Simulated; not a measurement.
# Charge state 0 of H_N in Be3N2 (P6_3/mmc)

One charge state (0) of a hydrogen on a lattice site in Be3N2 (P6_3/mmc), run in a cell of 120 host atoms with 1 N taken out and 1 H put in.

Calculated with an electronic-structure code; plane-wave PAW DFT, PBEsol and r2SCAN; relaxation and single points of a defect supercell.

## Step 1: The structure

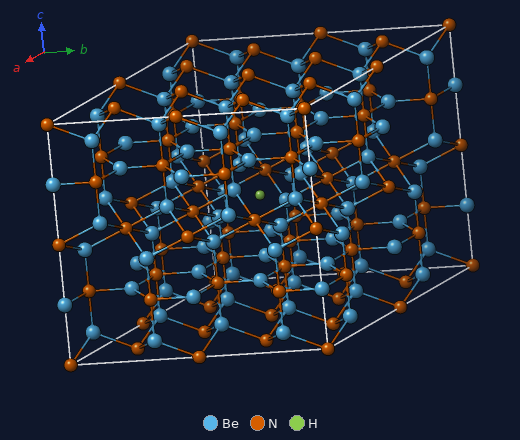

Start, viewed slightly off an axis; beryllium blue, nitrogen orange, hydrogen green. Some periodic images of atoms are drawn too.

The cell holds 120 atoms: 72 Be, 47 N and 1 H. Cell: a = 9.829 Å, b = 9.829 Å, c = 9.710 Å, α = 90.0°, β = 90.0°, γ = 120.0°. It derives from Be3N2 (space group P6_3/mmc). Nearest the centre at fractional (0.500, 0.500, 0.500): H112 at 0.00 Å, Be42 at 1.81 Å, Be70 at 1.81 Å, Be95 at 1.81 Å, Be94 at 1.81 Å, Be101 at 1.81 Å, Be6 at 1.81 Å, Be103 at 2.43 Å.

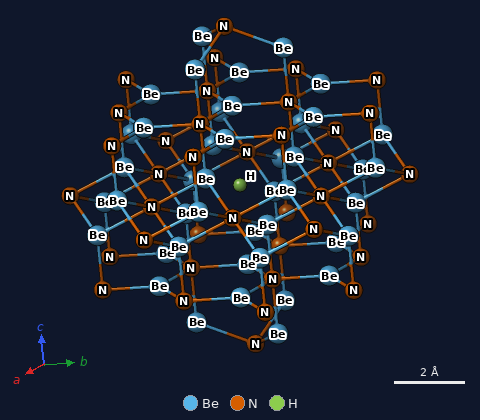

The atoms within 5 Å of the centre.

Known beforehand: the electronic dielectric constant, (4.54, 4.54, 5.47), and the static one, (11.71, 11.71, 32.82), from a response run on this crystal (DFPT, PBEsol) at that run's own cell.

The cell's shortest repeat is 9.7 Å.

## Step 2: Relaxation, PBEsol

Random displacements of about 0.05 Å break the site symmetry at the start, so that the relaxation can reach a distorted minimum if there is one. Forces are taken at one point at (¼, ¼, ¼).

A first try with fixed occupations did not converge (100 cycles in all, 53 s). This run has a Fermi–Dirac width of 0.01 eV.

q0.relax_smeared/input.yaml

```yaml
crystal:
  lattice:
    - [8.51188336, 4.91433815, 0.0]
    - [-8.51188336, 4.91433815, 0.0]
    - [0.0, 0.0, 9.71005664]
  atoms:
    - { symbol: Be, position: [0.0, 0.33333333, 0.07824696] }
    - { symbol: Be, position: [0.16666667, 0.16666667, 0.07824696] }
    - { symbol: Be, position: [0.33333333, 0.0, 0.07824696] }
    - { symbol: Be, position: [0.0, 0.16666667, 0.57824696] }
    - { symbol: Be, position: [0.16666667, 0.0, 0.57824696] }
    - { symbol: Be, position: [0.33333333, 0.33333333, 0.57824696] }
    - { symbol: Be, position: [0.0, 0.16666667, 0.92175304] }
    - { symbol: Be, position: [0.16666667, 0.0, 0.92175304] }
    - { symbol: Be, position: [0.33333333, 0.33333333, 0.92175304] }
    - { symbol: Be, position: [0.0, 0.33333333, 0.42175304] }
    - { symbol: Be, position: [0.16666667, 0.16666667, 0.42175304] }
    - { symbol: Be, position: [0.33333333, 0.0, 0.42175304] }
    - { symbol: Be, position: [0.0, 0.0, 0.25] }
    - { symbol: Be, position: [0.16666667, 0.33333333, 0.25] }
    - { symbol: Be, position: [0.33333333, 0.16666667, 0.25] }
    - { symbol: Be, position: [0.0, 0.0, 0.75] }
    - { symbol: Be, position: [0.16666667, 0.33333333, 0.75] }
    - { symbol: Be, position: [0.33333333, 0.16666667, 0.75] }
    - { symbol: "N", position: [0.0, 0.0, 0.0] }
    - { symbol: "N", position: [0.16666667, 0.33333333, 0.0] }
    - { symbol: "N", position: [0.33333333, 0.16666667, 0.0] }
    - { symbol: "N", position: [0.0, 0.0, 0.5] }
    - { symbol: "N", position: [0.16666667, 0.33333333, 0.5] }
    - { symbol: "N", position: [0.33333333, 0.16666667, 0.5] }
    - { symbol: "N", position: [0.0, 0.33333333, 0.25] }
    - { symbol: "N", position: [0.16666667, 0.16666667, 0.25] }
    - { symbol: "N", position: [0.33333333, 0.0, 0.25] }
    - { symbol: "N", position: [0.0, 0.16666667, 0.75] }
    - { symbol: "N", position: [0.16666667, 0.0, 0.75] }
    - { symbol: "N", position: [0.33333333, 0.33333333, 0.75] }
    - { symbol: Be, position: [0.0, 0.83333333, 0.07824696] }
    - { symbol: Be, position: [0.16666667, 0.66666667, 0.07824696] }
    - { symbol: Be, position: [0.33333333, 0.5, 0.07824696] }
    - { symbol: Be, position: [0.0, 0.66666667, 0.57824696] }
    - { symbol: Be, position: [0.16666667, 0.5, 0.57824696] }
    - { symbol: Be, position: [0.33333333, 0.83333333, 0.57824696] }
    - { symbol: Be, position: [0.0, 0.66666667, 0.92175304] }
    - { symbol: Be, position: [0.16666667, 0.5, 0.92175304] }
    - { symbol: Be, position: [0.33333333, 0.83333333, 0.92175304] }
    - { symbol: Be, position: [0.0, 0.83333333, 0.42175304] }
    - { symbol: Be, position: [0.16666667, 0.66666667, 0.42175304] }
    - { symbol: Be, position: [0.33333333, 0.5, 0.42175304] }
    - { symbol: Be, position: [0.0, 0.5, 0.25] }
    - { symbol: Be, position: [0.16666667, 0.83333333, 0.25] }
    - { symbol: Be, position: [0.33333333, 0.66666667, 0.25] }
    - { symbol: Be, position: [0.0, 0.5, 0.75] }
    - { symbol: Be, position: [0.16666667, 0.83333333, 0.75] }
    - { symbol: Be, position: [0.33333333, 0.66666667, 0.75] }
    - { symbol: "N", position: [0.0, 0.5, 0.0] }
    - { symbol: "N", position: [0.16666667, 0.83333333, 0.0] }
    - { symbol: "N", position: [0.33333333, 0.66666667, 0.0] }
    - { symbol: "N", position: [0.0, 0.5, 0.5] }
    - { symbol: "N", position: [0.16666667, 0.83333333, 0.5] }
    - { symbol: "N", position: [0.33333333, 0.66666667, 0.5] }
    - { symbol: "N", position: [0.0, 0.83333333, 0.25] }
    - { symbol: "N", position: [0.16666667, 0.66666667, 0.25] }
    - { symbol: "N", position: [0.33333333, 0.5, 0.25] }
    - { symbol: "N", position: [0.0, 0.66666667, 0.75] }
    - { symbol: "N", position: [0.16666667, 0.5, 0.75] }
    - { symbol: "N", position: [0.33333333, 0.83333333, 0.75] }
    - { symbol: Be, position: [0.5, 0.33333333, 0.07824696] }
    - { symbol: Be, position: [0.66666667, 0.16666667, 0.07824696] }
    - { symbol: Be, position: [0.83333333, 0.0, 0.07824696] }
    - { symbol: Be, position: [0.5, 0.16666667, 0.57824696] }
    - { symbol: Be, position: [0.66666667, 0.0, 0.57824696] }
    - { symbol: Be, position: [0.83333333, 0.33333333, 0.57824696] }
    - { symbol: Be, position: [0.5, 0.16666667, 0.92175304] }
    - { symbol: Be, position: [0.66666667, 0.0, 0.92175304] }
    - { symbol: Be, position: [0.83333333, 0.33333333, 0.92175304] }
    - { symbol: Be, position: [0.5, 0.33333333, 0.42175304] }
    - { symbol: Be, position: [0.66666667, 0.16666667, 0.42175304] }
    - { symbol: Be, position: [0.83333333, 0.0, 0.42175304] }
    - { symbol: Be, position: [0.5, 0.0, 0.25] }
    - { symbol: Be, position: [0.66666667, 0.33333333, 0.25] }
    - { symbol: Be, position: [0.83333333, 0.16666667, 0.25] }
    - { symbol: Be, position: [0.5, 0.0, 0.75] }
    - { symbol: Be, position: [0.66666667, 0.33333333, 0.75] }
    - { symbol: Be, position: [0.83333333, 0.16666667, 0.75] }
    - { symbol: "N", position: [0.5, 0.0, 0.0] }
    - { symbol: "N", position: [0.66666667, 0.33333333, 0.0] }
    - { symbol: "N", position: [0.83333333, 0.16666667, 0.0] }
    - { symbol: "N", position: [0.5, 0.0, 0.5] }
    - { symbol: "N", position: [0.66666667, 0.33333333, 0.5] }
    - { symbol: "N", position: [0.83333333, 0.16666667, 0.5] }
    - { symbol: "N", position: [0.5, 0.33333333, 0.25] }
    - { symbol: "N", position: [0.66666667, 0.16666667, 0.25] }
    - { symbol: "N", position: [0.83333333, 0.0, 0.25] }
    - { symbol: "N", position: [0.5, 0.16666667, 0.75] }
    - { symbol: "N", position: [0.66666667, 0.0, 0.75] }
    - { symbol: "N", position: [0.83333333, 0.33333333, 0.75] }
    - { symbol: Be, position: [0.5, 0.83333333, 0.07824696] }
    - { symbol: Be, position: [0.66666667, 0.66666667, 0.07824696] }
    - { symbol: Be, position: [0.83333333, 0.5, 0.07824696] }
    - { symbol: Be, position: [0.5, 0.66666667, 0.57824696] }
    - { symbol: Be, position: [0.66666667, 0.5, 0.57824696] }
    - { symbol: Be, position: [0.83333333, 0.83333333, 0.57824696] }
    - { symbol: Be, position: [0.5, 0.66666667, 0.92175304] }
    - { symbol: Be, position: [0.66666667, 0.5, 0.92175304] }
    - { symbol: Be, position: [0.83333333, 0.83333333, 0.92175304] }
    - { symbol: Be, position: [0.5, 0.83333333, 0.42175304] }
    - { symbol: Be, position: [0.66666667, 0.66666667, 0.42175304] }
    - { symbol: Be, position: [0.83333333, 0.5, 0.42175304] }
    - { symbol: Be, position: [0.5, 0.5, 0.25] }
    - { symbol: Be, position: [0.66666667, 0.83333333, 0.25] }
    - { symbol: Be, position: [0.83333333, 0.66666667, 0.25] }
    - { symbol: Be, position: [0.5, 0.5, 0.75] }
    - { symbol: Be, position: [0.66666667, 0.83333333, 0.75] }
    - { symbol: Be, position: [0.83333333, 0.66666667, 0.75] }
    - { symbol: "N", position: [0.5, 0.5, 0.0] }
    - { symbol: "N", position: [0.66666667, 0.83333333, 0.0] }
    - { symbol: "N", position: [0.83333333, 0.66666667, 0.0] }
    - { symbol: H, position: [0.5, 0.5, 0.5] }
    - { symbol: "N", position: [0.66666667, 0.83333333, 0.5] }
    - { symbol: "N", position: [0.83333333, 0.66666667, 0.5] }
    - { symbol: "N", position: [0.5, 0.83333333, 0.25] }
    - { symbol: "N", position: [0.66666667, 0.66666667, 0.25] }
    - { symbol: "N", position: [0.83333333, 0.5, 0.25] }
    - { symbol: "N", position: [0.5, 0.66666667, 0.75] }
    - { symbol: "N", position: [0.66666667, 0.5, 0.75] }
    - { symbol: "N", position: [0.83333333, 0.83333333, 0.75] }
  host:
    repeats: [2, 2, 1]
    atoms:
      - { symbol: Be, position: [0.0, 0.66666667, 0.07824696] }
      - { symbol: Be, position: [0.33333333, 0.33333333, 0.07824696] }
      # ... 28 more atoms of the perfect host
basis:
  ecutwfc: 420
  xc_grid: 2
hamiltonian:
  xc: pbesol
kpoints:
  mp_grid: { grid: [1, 1, 1], shift: [0.25, 0.25, 0.25] }
scf:
  occupations: { method: fermi_dirac, width: 0.01 }
  max_iter: 100
output:
  forces: true
  charged_corrections:
    epsilon: [4.54, 4.54, 5.47]
    static_epsilon: [11.71, 11.71, 32.82]
    defect_position: [0.5, 0.5, 0.5]
relax:
  f_tol: 0.02
  max_steps: 80
  random_displacement: { amplitude: 0.05, seed: 9431 }
checkpoint:
  write: "../q0.relax_smeared.run"
  compress: false
  write_wavefunctions: true
  write_every: 100000
```

Command:

```bash
> dft run input.yaml --threads 4 --pin off --max-ram 7536MiB --backend cpu --events-out ev --progress --plain --runs-dir out
```

Numbers of over 12 decimals in the logs are rounded to 6 here.

Log:

```text
[... repeated set-up lines and file paths are left out, and long positions are rounded to six places ...]
Engine: dft, aarch64-unknown-linux-gnu
Pseudopotentials: kind: paw
Pseudopotential: Be, paw, valence charge 2, recommended cutoff 420 eV (normal), Be.paw
Pseudopotential: N, paw, valence charge 5, recommended cutoff 420 eV (normal), N.paw
Pseudopotential: H, paw, valence charge 1, recommended cutoff 420 eV (normal), H.paw
Functional definition: PBEsol
  exchange = pbesol_x
  correlation = pbesol_c
Crystal: 120 atoms, lattice volume = 812.349 Å³
Basis set: ecut = 420 eV, 15933 PW (Γ), exchange–correlation on 144×144×144 points (8 copies of the dense FFT grid, shifted against one another)
Bands: 310, of which v1, the nominal top of the filled ones, is band 190 counted from 1 (189 counted from 0)
Symmetry: 1 space group operations
k-points: 1
Non-local potential: Be, projectors of the file, l = 0: 2, l = 1: 2, l = 2: 1
Non-local potential: N, projectors of the file, l = 0: 2, l = 1: 2, l = 2: 1
Non-local potential: H, projectors of the file, l = 0: 2, l = 1: 1
PAW form: soft (Blöchl's): semilocal exchange-correlation on the pseudo side does not see the compensation charge
PAW frozen core: Be, regenerated for the run's functional, and the local potential with it (the file was generated under x = pbe(κ = 0.804, μ = 0.219515), c = pbe(β = 0.066725))
PAW frozen core: N, regenerated for the run's functional, and the local potential with it (the file was generated under x = pbe(κ = 0.804, μ = 0.219515), c = pbe(β = 0.066725))
PAW one-centre angular grid: Be, 110 points (default); XC on 64 Gauss nodes
PAW one-centre angular grid: N, 110 points (default); XC on 64 Gauss nodes
PAW one-centre angular grid: H, 110 points (default); XC on 64 Gauss nodes
Initial density: superposition of atomic densities (neutral atoms: chi_scale 0, normalization atom), corrected by the library's trained network
Initial wavefunctions: pseudopotential atomic-orbital guess
Functional: x = pbesol(κ = 0.804, μ = 0.123457), c = pbesol(β = 0.046)
SCF iter   1: F=—  HF=-24434.224454 eV  |F-HF|=—  |Δ(HF+E_count)|=         —  Δρ=1.41e-2  dr2=3.19e0  ethr=1.77e-3  ⟨swp⟩=7.0  Hψ=1761  notcnv=0  defer=87
preconditioner: auto → Resta (q_TF=auto, 2.404 Å⁻¹)  ε∞=4.0  [insulator: Δε(μ)=0.164 eV  Ē_g=14.730 eV  σ=0.010 eV  W_gap=1.00  n_scr=198 (ndim 8)  ℏωp=25.4 eV  f_vac=0.000  D(μ)=0.11/eV (n_scr^D=0)  ε∞_Penn≈4.0]
SCF iter   2: F=—  HF=-24433.547769 eV  |F-HF|=—  |Δ(HF+E_count)|=   6.77e-1  Δρ=7.07e-3  dr2=8.63e-1  ethr=8.40e-4  ⟨swp⟩=2.0  Hψ=363  notcnv=0  defer=106
SCF iter   3: F=—  HF=-24433.483000 eV  |F-HF|=—  |Δ(HF+E_count)|=   6.48e-2  Δρ=6.39e-3  dr2=6.65e-1  ethr=2.27e-4  ⟨swp⟩=2.0  Hψ=198  notcnv=0  defer=115
SCF iter   4: F=—  HF=-24433.395461 eV  |F-HF|=—  |Δ(HF+E_count)|=   8.75e-2  Δρ=3.71e-3  dr2=2.22e-1  ethr=1.75e-4  ⟨swp⟩=2.0  Hψ=343  notcnv=0  defer=115
SCF iter   5: F=—  HF=-24433.380945 eV  |F-HF|=—  |Δ(HF+E_count)|=   1.45e-2  Δρ=2.32e-3  dr2=8.81e-2  ethr=5.84e-5  ⟨swp⟩=3.0  Hψ=371  notcnv=0  defer=110
SCF iter   6: F=—  HF=-24433.374915 eV  |F-HF|=—  |Δ(HF+E_count)|=   6.03e-3  Δρ=1.25e-3  dr2=3.26e-2  ethr=2.32e-5  ⟨swp⟩=1.0  Hψ=200  notcnv=0  defer=110
SCF iter   7: F=—  HF=-24433.380271 eV  |F-HF|=—  |Δ(HF+E_count)|=   5.36e-3  Δρ=4.81e-3  dr2=2.98e-1  ethr=8.57e-6  ⟨swp⟩=2.0  Hψ=353  notcnv=0  defer=110  recentre
SCF iter   8: F=—  HF=-24433.370275 eV  |F-HF|=—  |Δ(HF+E_count)|=   1.00e-2  Δρ=6.84e-4  dr2=7.98e-3  ethr=8.57e-6  ⟨swp⟩=2.0  Hψ=345  notcnv=0  defer=110
SCF iter   9: F=—  HF=-24433.369651 eV  |F-HF|=—  |Δ(HF+E_count)|=   6.24e-4  Δρ=6.44e-4  dr2=5.80e-3  ethr=2.10e-6  ⟨swp⟩=2.0  Hψ=311  notcnv=0  defer=110
SCF iter  10: F=—  HF=-24433.369419 eV  |F-HF|=—  |Δ(HF+E_count)|=   2.32e-4  Δρ=3.96e-4  dr2=2.23e-3  ethr=1.53e-6  ⟨swp⟩=1.0  Hψ=200  notcnv=0  defer=110
[...]
relax step   8: F+E_penalty+E_count = -24437.14941520 eV  Δ(F+E_penalty+E_count) = -2.144e-2 eV  max|allowed force component| = 4.235e-1 eV/Å  Δτ_max = 0.0504 Å  (6 SCF iters, dr2 threshold 1.53e-6 eV, accepted)
relax step  10: F+E_penalty+E_count = -24437.52642860 eV  Δ(F+E_penalty+E_count) = -3.007e-1 eV  max|allowed force component| = 1.419e0 eV/Å  Δτ_max = 0.1962 Å  (6 SCF iters, dr2 threshold 1.00e-4 eV, accepted)
relax step  12: F+E_penalty+E_count = -24437.99858632 eV  Δ(F+E_penalty+E_count) = -1.725e-1 eV  max|allowed force component| = 3.620e-1 eV/Å  Δτ_max = 0.1921 Å  (6 SCF iters, dr2 threshold 1.00e-4 eV, accepted)
relax step  14: F+E_penalty+E_count = -24438.07179085 eV  Δ(F+E_penalty+E_count) = -1.984e-2 eV  max|allowed force component| = 1.127e-1 eV/Å  Δτ_max = 0.0489 Å  (6 SCF iters, dr2 threshold 8.41e-6 eV, accepted)
relax step  16: F+E_penalty+E_count = -24438.08118010 eV  Δ(F+E_penalty+E_count) = -9.389e-3 eV  max|allowed force component| = 5.385e-2 eV/Å  Δτ_max = 0.0323 Å  (6 SCF iters, accepted)
relax step  18: F+E_penalty+E_count = -24438.08428879 eV  Δ(F+E_penalty+E_count) = -3.256e-4 eV  max|allowed force component| = 1.842e-2 eV/Å  Δτ_max = 0.0097 Å  (6 SCF iters, accepted)
NSCF: frozen V_eff on 1 k-points
[...]
SCF converged after 6 iterations
Free energy (F): -24438.084289 eV
Harris-Foulkes:  -24438.084289 eV  (|F-HF|=5.93e-10)
Internal energy: -24438.084289 eV  (E = F + TS)
E sigma→0 (E₀):  -24438.084289 eV
Fermi energy:    10.682472 eV
--- Per-component energies (eV) ---
  E_band       = 642.842427
  E_kinetic    = 7857.738086
  E_local      = -9769.125682  (includes V_loc(G=0)·N_el)
  E_nonlocal   = 2478.122851
  E_hartree    = 3135.158006
  E_xc         = -4285.999150
  E_vxc        = -5170.485307  (∫ρ·V_xc dr)
  E_paw        = -9899.493408  (= ΣΔE_a)
  E_vpaw       = -1023.725424  (= ΣTr[D̂ρ^β])
  E_aug_tail   = 0.003180  (compensation charges beyond the density's cutoff)
  E_ewald      = -13956.495071
  E_core_change = 2.006900  (= ΣΔE_core)
  E_smearing   = -0.000000  (= −TS)
  E_closure    = 0.000000  (closes the sum)
  Σ components = -24438.084289   (vs F -24438.084289, Δ=0.00e0)
--- Forces (eV/Å), atoms counted from 1 ---
  atom   1  Be    -0.00045460    -0.00009822     0.00131155
  atom   2  Be     0.00045377    -0.00115265    -0.00049879
  [... 3 atoms left out ...]
  atom   6  Be     0.00047416    -0.00194164    -0.00737765
  [... 35 atoms left out ...]
  atom  42  Be     0.00395706    -0.00167399     0.00492721
  [... 27 atoms left out ...]
  atom  70  Be    -0.00401928    -0.00146027     0.00297195
  [... 12 atoms left out ...]
  atom  83  N     -0.00077894    -0.00113316    -0.00129576
  [... 10 atoms left out ...]
  atom  94  Be    -0.01131013     0.00781065    -0.00437505
  atom  95  Be     0.00910405     0.01112275    -0.00784786
  [... 5 atoms left out ...]
  atom 101  Be     0.00065065    -0.00454860     0.00461048
  [... 1 atom left out ...]
  atom 103  Be     0.00093353    -0.00834472    -0.00218284
  [... 2 atoms left out ...]
  atom 106  Be    -0.00138431     0.00443018     0.01841562
  [... 5 atoms left out ...]
  atom 112  H     -0.00014822     0.00428142     0.00530202
  [... 8 atoms left out ...]
  max |Σ_I F_I| component: 6.61e-5 eV/Å
--- Band table (eV) ---
  k-point 0: bands = ["-8.2884", "-8.0108", "-8.0106", "-7.9068", [... 302 left out ...] "19.3739", "19.4322", "19.4387", "19.5224"]
--- Relaxed structure (18 steps of the walk, 16 accepted, 0 SCFs on fresh bases) ---
  F+E_penalty+E_count = -24438.08428879 eV   max|allowed force component| = 1.842e-2 eV/Å
  atoms:
    - { symbol: Be, position: [-0.002727, 0.333250, 0.076868] }
    - { symbol: Be, position: [0.164492, 0.164941, 0.075444] }
    [... 3 atoms left out ...]
    - { symbol: Be, position: [0.319532, 0.319979, 0.570271] }
    [... 35 atoms left out ...]
    - { symbol: Be, position: [0.321135, 0.477921, 0.417837] }
    [... 27 atoms left out ...]
    - { symbol: Be, position: [0.477497, 0.321624, 0.417854] }
    [... 12 atoms left out ...]
    - { symbol: N, position: [0.663852, 0.338387, 0.497785] }
    [... 10 atoms left out ...]
    - { symbol: Be, position: [0.510800, 0.685274, 0.580641] }
    - { symbol: Be, position: [0.684800, 0.511237, 0.580663] }
    [... 5 atoms left out ...]
    - { symbol: Be, position: [0.684171, 0.684638, 0.429007] }
    [... 1 atom left out ...]
    - { symbol: Be, position: [0.493042, 0.493514, 0.267884] }
    [... 2 atoms left out ...]
    - { symbol: Be, position: [0.501091, 0.501544, 0.749304] }
    [... 5 atoms left out ...]
    - { symbol: H, position: [0.586112, 0.586587, 0.547177] }
    [... 8 atoms left out ...]
```

Run time: 3.4 min. Hardware: 4 threads of Arm Neoverse V2, shared host; peak memory 1.7 GiB.

The steps of the relaxation:

```tsv
step	energy less that of the first step (eV)	largest force component (eV/Å)
1	0.0000	1.6060
2	-2.2891	1.0343
3	-3.1979	0.8170
4	-3.5779	0.4007
5	-3.4812	0.9587
6	-3.7446	0.1102
7	-3.7587	0.1421
8	-3.7802	0.4235
9	-3.8564	0.9164
10	-4.1572	1.4186
11	-4.4568	0.9871
12	-4.6293	0.3620
13	-4.6827	0.2500
14	-4.7025	0.1127
15	-4.6810	0.3969
16	-4.7119	0.0538
17	-4.7147	0.0207
18	-4.7150	0.0184
```

Relaxation steps 5, 15 were tried and not accepted.

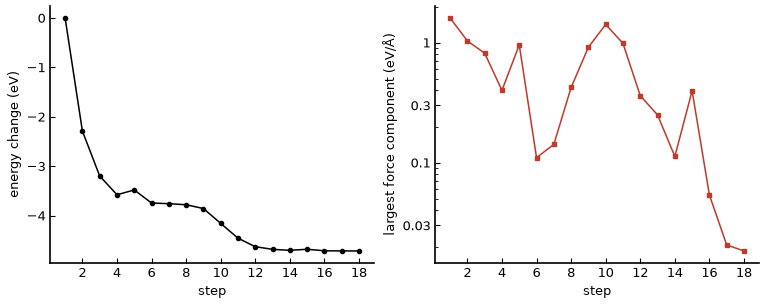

Energy and largest force along the relaxation.

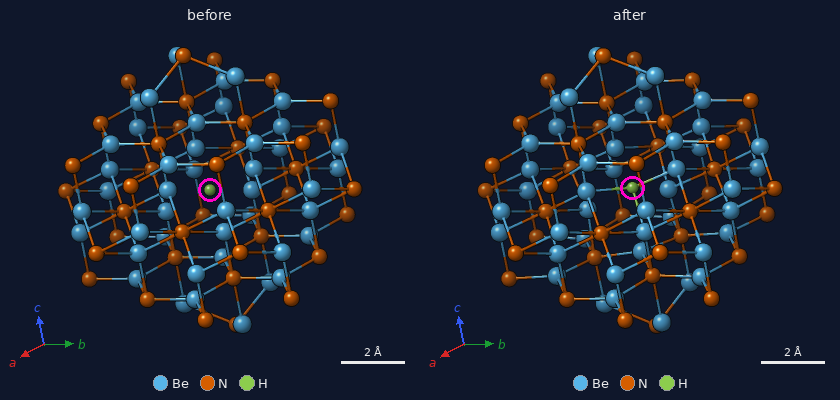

Before and after: the atoms that start within 5 Å of the centre. H112, which moves most, is ringed if it is among them.

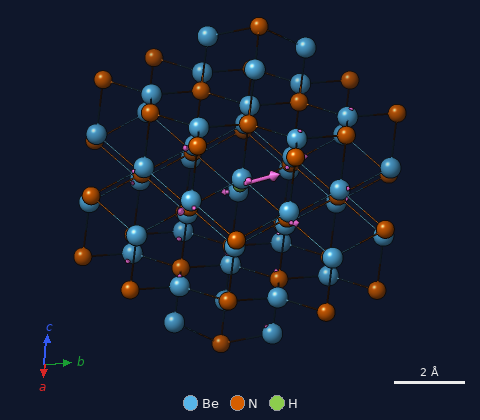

Displacements in the relaxation from the typed sites near the centre, exaggerated, the mean shift taken out; the longest in the cell stands for 0.96 Å.

The atoms that moved most (Å, from the sites as typed, ahead of the random displacement, the mean shift of all atoms taken out):

```tsv
atom	dx	dy	dz	length
H112	0.000	0.846	0.459	0.963
Be42	0.088	-0.171	-0.037	0.196
Be70	-0.088	-0.171	-0.037	0.196
Be103	0.000	-0.069	0.174	0.187
Be101	0.000	0.172	0.071	0.186
Be94	-0.063	0.142	0.024	0.157
Be95	0.063	0.142	0.024	0.157
Be6	0.000	-0.136	-0.077	0.156
```

The largest force component ends at 0.0184 eV/Å, within the tolerance of 0.02 eV/Å. The energy fell by 4.72 eV, counted from the randomly displaced start.

Neighbours of H112 at the end:

```tsv
atom	distance (Å)
Be101	1.498
Be94	1.521
Be95	1.521
Be106	2.133
N114	2.279
N113	2.279
N118	2.428
N119	2.428
```

(Continued in part 2 of 2.)

[Logs are printed without paths, hosts, clocks, repeated set-up lines and the standing remarks that a program may print on its own settings, such as how far it seeks lower states.]

[Hosts, paths, dates, database ids (printed as entryN), source tags and the programs' standing remarks are cut or masked in the printed files.]

[A defect's name tells the site on which it was built; relaxed atoms can leave that site.]

[For some hosts the program warned that the k-mesh of the response run may be too coarse for force constants and the static dielectric constant; such warnings are not shown here.]
